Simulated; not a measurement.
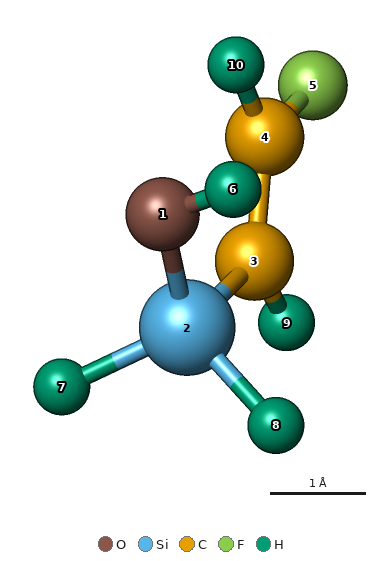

The starting structure (ball-and-stick view, seen at an oblique angle; atoms are numbered from 1 in the order of the input). Bond lengths as drawn: C–C 1.32 Å, C–F 1.34 Å, C–H 1.09 Å, C–Si 1.85 Å, H–O 0.96 Å, H–Si 1.48 to 1.49 Å and O–Si 1.65 Å.

**Run report: C2H5FOSi, molecular dynamics (part 1 of 2)**

- system: C2H5FOSi
- method: RKS r2SCAN/def2-SVP

The geometry comes from this level: PBE0-D4/def2-TZVP. Figures and captions count atoms from 1; the log counts them from 0 in places.

### Input
```yaml
crystal:
  periodic: [false, false, false]
  atoms:
    - {symbol: O, position_ang: [-1.738222, -0.745223, -0.208547]}
    - {symbol: Si, position_ang: [-0.588902, -0.441140, 0.935283]}
    - {symbol: C, position_ang: [0.918222, 0.308649, 0.167558]}
    - {symbol: C, position_ang: [1.035949, 0.409969, -1.145068]}
    - {symbol: F, position_ang: [2.107413, 0.945573, -1.738136]}
    - {symbol: H, position_ang: [-2.316316, -0.022338, -0.453886]}
    - {symbol: H, position_ang: [-0.265949, -1.746810, 1.558970]}
    - {symbol: H, position_ang: [-1.109799, 0.484813, 1.979828]}
    - {symbol: H, position_ang: [1.738417, 0.677025, 0.779700]}
    - {symbol: H, position_ang: [0.302289, 0.078384, -1.872902]}
basis:
  gaussian: {orbitals: def2-SVP}
hamiltonian: {xc: {name: r2SCAN}}
md: {timestep: 1 fs, n_steps: 20, ensemble: nvt_nose_hoover, temperature: 1000, initial_velocities: maxwell_boltzmann, seed: 561}
```

Launched with:
```bash
dft run in.yaml --threads 4 --pin off --events-out ev --progress --plain --max-ram 10444MiB
```

### Output
```
Functional definition: r2SCAN
  name "r2SCAN"
  cite "Furness, Kaplan, Ning, Perdew & Sun, J. Phys. Chem. Lett. 11, 8208 (2020) doi:10.1021/acs.jpclett.0c02405"
  cite "Furness, Kaplan, Ning, Perdew & Sun, J. Phys. Chem. Lett. 11, 9248 (2020) doi:10.1021/acs.jpclett.0c03077"
  parent r2scan
  parameter k0 = 0.174
  parameter k1 = 0.065
  parameter a1 = 4.9479
  exchange = r2scan_x(k0 = k0, k1 = k1, a1 = a1)
  correlation = r2scan_c
1093 factors; their error is unknown
mean field evaluation 1: about -14777.3372 eV, gradient 6.3e1 eV
mean field evaluation 2: about -14764.9650 eV, gradient 9.7e1 eV
mean field evaluation 4: about -14785.2882 eV, gradient 4.3e0 eV
mean field evaluation 8: about -14785.2652 eV, gradient 2.2e-1 eV
mean field evaluation 16: about -14785.2653 eV, gradient 3.3e-5 eV
mean field -14785.26527311 eV, -543.3484769740 hartree, gradient 3.3e-5 eV, S^2 0.000000; 0 other end points of the search recorded, 0 dependent functions left out
the calculation of the forces begins
reference -14785.26528201 eV, -543.3484773010 hartree; 24, 24 occupied and 75, 75 virtual orbitals, 1093 factors
md step     0: t =     0.00 fs  T =  1000.0 K  F+E_penalty+E_count = -14785.26527311 eV  E_kin = 1.034080 eV  conserved = -14784.23119312 eV  (27 SCF iters)
these checks for a lower state are left out or cut short: starts, cluster_reference, orbital_swaps, neighbouring_geometries, increment
1093 factors; their error is unknown
mean field -14785.21556243 eV, -543.3466501403 hartree, gradient 9.4e-6 eV, S^2 0.000000; 0 other end points of the search recorded, 0 dependent functions left out
[... from here on the field's lines of each further geometry are left out, up to the last ...]
md step     1: t =     1.00 fs  T =   953.5 K  F+E_penalty+E_count = -14785.21556243 eV  E_kin = 0.985960 eV  conserved = -14784.22960326 eV  (31 SCF iters)
md step     2: t =     2.00 fs  T =   866.8 K  F+E_penalty+E_count = -14785.12380394 eV  E_kin = 0.896304 eV  conserved = -14784.22751184 eV  (31 SCF iters)
md step     3: t =     3.00 fs  T =   770.5 K  F+E_penalty+E_count = -14785.02313532 eV  E_kin = 0.796786 eV  conserved = -14784.22639340 eV  (31 SCF iters)
md step     4: t =     4.00 fs  T =   683.5 K  F+E_penalty+E_count = -14784.93273777 eV  E_kin = 0.706743 eV  conserved = -14784.22610129 eV  (31 SCF iters)
md step     5: t =     5.00 fs  T =   611.1 K  F+E_penalty+E_count = -14784.85804949 eV  E_kin = 0.631932 eV  conserved = -14784.22632189 eV  (31 SCF iters)
md step     6: t =     6.00 fs  T =   550.6 K  F+E_penalty+E_count = -14784.79571537 eV  E_kin = 0.569390 eV  conserved = -14784.22666358 eV  (31 SCF iters)
md step     7: t =     7.00 fs  T =   496.4 K  F+E_penalty+E_count = -14784.73950114 eV  E_kin = 0.513294 eV  conserved = -14784.22671496 eV  (31 SCF iters)
md step     8: t =     8.00 fs  T =   446.8 K  F+E_penalty+E_count = -14784.68741481 eV  E_kin = 0.462025 eV  conserved = -14784.22609926 eV  (32 SCF iters)
md step     9: t =     9.00 fs  T =   410.0 K  F+E_penalty+E_count = -14784.64809069 eV  E_kin = 0.424009 eV  conserved = -14784.22502373 eV  (32 SCF iters)
md step    10: t =    10.00 fs  T =   399.7 K  F+E_penalty+E_count = -14784.63686034 eV  E_kin = 0.413314 eV  conserved = -14784.22475814 eV  (31 SCF iters)
md step    11: t =    11.00 fs  T =   419.1 K  F+E_penalty+E_count = -14784.65751472 eV  E_kin = 0.433426 eV  conserved = -14784.22562462 eV  (32 SCF iters)
md step    12: t =    12.00 fs  T =   457.7 K  F+E_penalty+E_count = -14784.69767371 eV  E_kin = 0.473250 eV  conserved = -14784.22635925 eV  (31 SCF iters)
md step    13: t =    13.00 fs  T =   504.0 K  F+E_penalty+E_count = -14784.74554373 eV  E_kin = 0.521224 eV  conserved = -14784.22674782 eV  (31 SCF iters)
md step    14: t =    14.00 fs  T =   551.2 K  F+E_penalty+E_count = -14784.79440393 eV  E_kin = 0.569995 eV  conserved = -14784.22743202 eV  (31 SCF iters)
md step    15: t =    15.00 fs  T =   589.2 K  F+E_penalty+E_count = -14784.83404068 eV  E_kin = 0.609320 eV  conserved = -14784.22844187 eV  (31 SCF iters)
md step    16: t =    16.00 fs  T =   605.0 K  F+E_penalty+E_count = -14784.85001844 eV  E_kin = 0.625606 eV  conserved = -14784.22891550 eV  (31 SCF iters)
md step    17: t =    17.00 fs  T =   594.2 K  F+E_penalty+E_count = -14784.83677921 eV  E_kin = 0.614414 eV  conserved = -14784.22770416 eV  (30 SCF iters)
md step    18: t =    18.00 fs  T =   573.6 K  F+E_penalty+E_count = -14784.81272168 eV  E_kin = 0.593197 eV  conserved = -14784.22572783 eV  (31 SCF iters)
md step    19: t =    19.00 fs  T =   567.0 K  F+E_penalty+E_count = -14784.80510188 eV  E_kin = 0.586313 eV  conserved = -14784.22588797 eV  (31 SCF iters)
the calculation of the forces begins
reference -14784.81109771 eV, -543.3317863358 hartree; 24, 24 occupied and 75, 75 virtual orbitals, 1093 factors
1093 factors; their error is unknown
mean field evaluation 192: about -14784.8111 eV, gradient 1.5e-3 eV
mean field -14784.81108857 eV, -543.3317860001 hartree, gradient 1.2e-5 eV, S^2 0.000000; 1 other end points of the search recorded, 0 dependent functions left out
the calculation of the forces begins
reference -14784.81109771 eV, -543.3317863358 hartree; 24, 24 occupied and 75, 75 virtual orbitals, 1093 factors
md step    20: t =    20.00 fs  T =   571.7 K  F+E_penalty+E_count = -14784.81108857 eV  E_kin = 0.591180 eV  conserved = -14784.22795496 eV  (29 SCF iters)
```

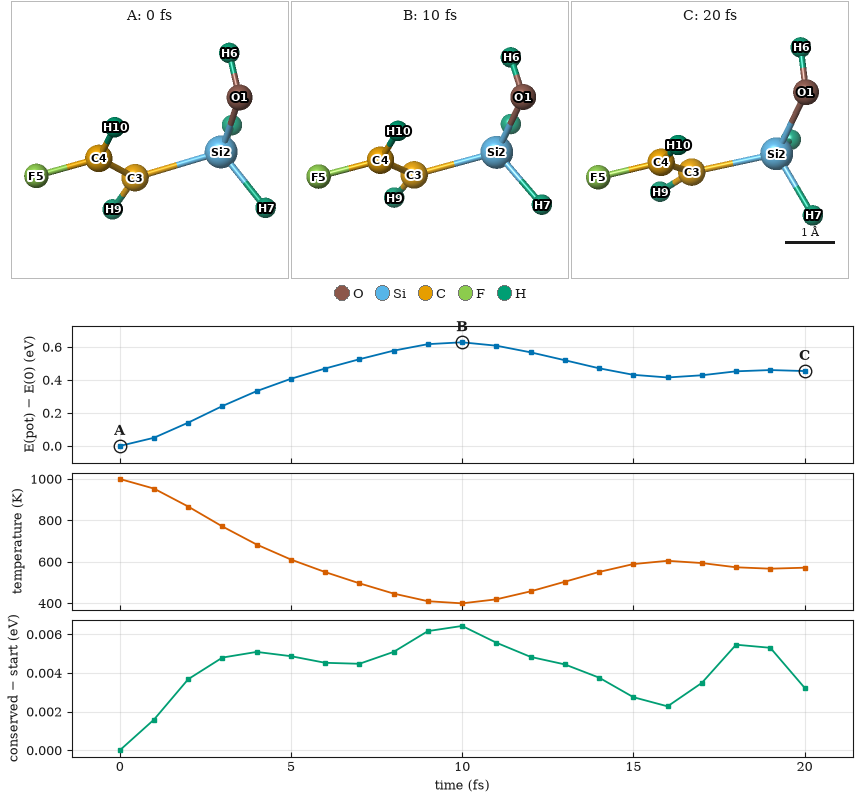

Frames of the molecular dynamics (ball-and-stick, seen at an oblique angle) above the curves, on which the letters mark them. The trajectory kept here has 21 frames over 20 fs. The temperature starts at 1000 K, ranges from 400 to 1000 K and averages 530 K over the second half. The potential energy ends 0.454 eV above its first value. The conserved quantity stays within 0.0064 eV. After an unweighted best fit of the last frame on the first, the root-mean-square displacement is 0.27 Å.

```
Total energy: -14784.81109771 eV, -543.3317863358 hartree
Atom 0 at    -1.902983    -0.727258    -0.116631 Å, force     1.389047    -0.272611     0.252953 eV/Å
Atom 1 at    -0.507441    -0.455617     0.834200 Å, force    -1.684273    -1.320221     0.692504 eV/Å
Atom 2 at     0.873075     0.443111     0.150244 Å, force    -0.337825    -0.189668    -0.708187 eV/Å
Atom 3 at     1.068134     0.299098    -1.143833 Å, force     0.950352     0.430600    -0.607174 eV/Å
Atom 4 at     2.112392     0.947761    -1.644113 Å, force     0.618030     0.201040    -1.256319 eV/Å
Atom 5 at    -2.544046    -0.026973    -0.261376 Å, force     0.086109     0.264756     0.103142 eV/Å
Atom 6 at     0.008040    -1.784895     1.316980 Å, force    -0.379777     0.012269    -0.323010 eV/Å
Atom 7 at    -0.867783     0.292510     2.003022 Å, force    -0.553736     0.596323     1.125694 eV/Å
Atom 8 at     1.618071     1.074649     0.612314 Å, force     0.108958     0.276663     0.644439 eV/Å
Atom 9 at     0.540392    -0.288343    -1.902264 Å, force    -0.196885     0.000848     0.075959 eV/Å
Dipole moment:    -0.164341     0.200369    -0.108459 e Å
```

### Trajectory as extended XYZ (Å, eV, eV/Å), 21 frames, from step=0 to step=20
```
10
Properties=species:S:1:pos:R:3:forces:R:3 step=0 time_fs=0.0 energy=-14785.26527 temperature=1000.0
O    -1.7382   -0.7452   -0.2085   -0.2657  -0.3340  -0.4057
Si   -0.5889   -0.4411    0.9353    0.2887   0.0374   0.4150
C     0.9182    0.3086    0.1676   -0.2739  -0.1445   0.5743
C     1.0359    0.4100   -1.1451    0.3723   0.1877  -0.4943
F     2.1074    0.9456   -1.7381    0.0767   0.0389  -0.0919
H    -2.3163   -0.0223   -0.4539   -0.1850   0.2233  -0.1001
H    -0.2659   -1.7468    1.5590    0.0318  -0.1016   0.0692
H    -1.1098    0.4848    1.9798   -0.0391   0.0836   0.1292
H     1.7384    0.6770    0.7797    0.2969   0.1365   0.1746
H     0.3023    0.0784   -1.8729   -0.3027  -0.1271  -0.2704
10
Properties=species:S:1:pos:R:3:forces:R:3 step=1 time_fs=1.0 energy=-14785.21556 temperature=953.5
O    -1.7406   -0.7471   -0.1976   -0.2992  -0.5287  -0.5907
Si   -0.5838   -0.4373    0.9251    0.5330  -0.6172   0.2759
C     0.9131    0.3130    0.1689    0.0776   0.0532   0.2886
C     1.0374    0.4016   -1.1525    0.4636   0.2883   0.5600
F     2.1046    0.9444   -1.7283    0.2440   0.1151  -0.3535
H    -2.2974   -0.0059   -0.4099   -0.4886   0.4888  -0.2797
H    -0.2787   -1.7666    1.5105    0.1040  -0.0418   0.1659
H    -1.0995    0.4651    1.9423   -0.2499   0.4888   0.6617
H     1.7168    0.7014    0.8089    0.0831   0.0086  -0.1408
H     0.2995    0.0694   -1.8613   -0.4677  -0.2551  -0.5875
10
Properties=species:S:1:pos:R:3:forces:R:3 step=2 time_fs=2.0 energy=-14785.12380 temperature=866.8
O    -1.7431   -0.7492   -0.1871   -0.6213  -0.3490  -0.8810
Si   -0.5785   -0.4337    0.9150    0.7457  -1.2553   0.1962
C     0.9080    0.3173    0.1704    0.4304   0.2572   0.0237
C     1.0392    0.3935   -1.1595    0.3355   0.2990   1.3675
F     2.1018    0.9433   -1.7187    0.4182   0.1956  -0.6108
H    -2.2831    0.0152   -0.3685   -0.4987   0.3801  -0.3336
H    -0.2904   -1.7868    1.4635    0.1701   0.0482   0.2483
H    -1.0917    0.4500    1.9111   -0.4355   0.8400   1.1342
H     1.6961    0.7259    0.8367   -0.1174  -0.1297  -0.4556
H     0.2922    0.0580   -1.8554   -0.4269  -0.2861  -0.6889
10
Properties=species:S:1:pos:R:3:forces:R:3 step=3 time_fs=3.0 energy=-14785.02313 temperature=770.5
O    -1.7460   -0.7516   -0.1770   -1.1459   0.1661  -1.2020
Si   -0.5729   -0.4305    0.9050    0.8403  -1.7321   0.2966
C     0.9032    0.3219    0.1720    0.6936   0.4190  -0.2474
C     1.0414    0.3857   -1.1654   -0.0260   0.2102   1.8465
F     2.0993    0.9423   -1.7094    0.5891   0.2753  -0.8494
H    -2.2736    0.0400   -0.3304   -0.2817  -0.0658  -0.3171
H    -0.3005   -1.8065    1.4190    0.2299   0.1562   0.3190
H    -1.0880    0.4430    1.8907   -0.5203   1.0096   1.3985
H     1.6742    0.7492    0.8602   -0.2246  -0.2318  -0.6921
H     0.2809    0.0438   -1.8560   -0.1543  -0.2066  -0.5526
10
Properties=species:S:1:pos:R:3:forces:R:3 step=4 time_fs=4.0 energy=-14784.93274 temperature=683.5
O    -1.7496   -0.7539   -0.1677   -1.6502   0.7545  -1.4553
Si   -0.5671   -0.4279    0.8950    0.7550  -1.9532   0.6448
C     0.8990    0.3268    0.1733    0.8207   0.5067  -0.5406
C     1.0434    0.3780   -1.1698   -0.5003   0.0715   2.0530
F     2.0971    0.9414   -1.7005    0.7416   0.3464  -1.0560
H    -2.2668    0.0641   -0.2953   -0.0393  -0.5834  -0.3091
H    -0.3084   -1.8247    1.3775    0.2833   0.2656   0.3812
H    -1.0893    0.4457    1.8837   -0.4546   0.9198   1.3599
H     1.6501    0.7702    0.8771   -0.2045  -0.2672  -0.8047
H     0.2680    0.0277   -1.8619    0.2483  -0.0607  -0.2733
10
Properties=species:S:1:pos:R:3:forces:R:3 step=5 time_fs=5.0 energy=-14784.85805 temperature=611.1
O    -1.7542   -0.7557   -0.1593   -1.9588   1.1672  -1.5917
Si   -0.5609   -0.4259    0.8853    0.4970  -1.9383   1.1919
C     0.8955    0.3321    0.1743    0.7999   0.5052  -0.8551
C     1.0451    0.3703   -1.1725   -0.9169  -0.0442   2.0922
F     2.0953    0.9407   -1.6922    0.8587   0.3994  -1.2200
H    -2.2604    0.0826   -0.2631    0.0702  -0.9183  -0.3450
H    -0.3136   -1.8404    1.3396    0.3306   0.3604   0.4369
H    -1.0949    0.4572    1.8898   -0.2551   0.6049   1.0491
H     1.6241    0.7887    0.8862   -0.0570  -0.2220  -0.7775
H     0.2576    0.0109   -1.8704    0.6314   0.0857   0.0192
```

The run behind this (10 atoms in its input) took 31 s of wall time on 4 threads of Arm Neoverse V2. The host was shared with other jobs. The program was a development build.
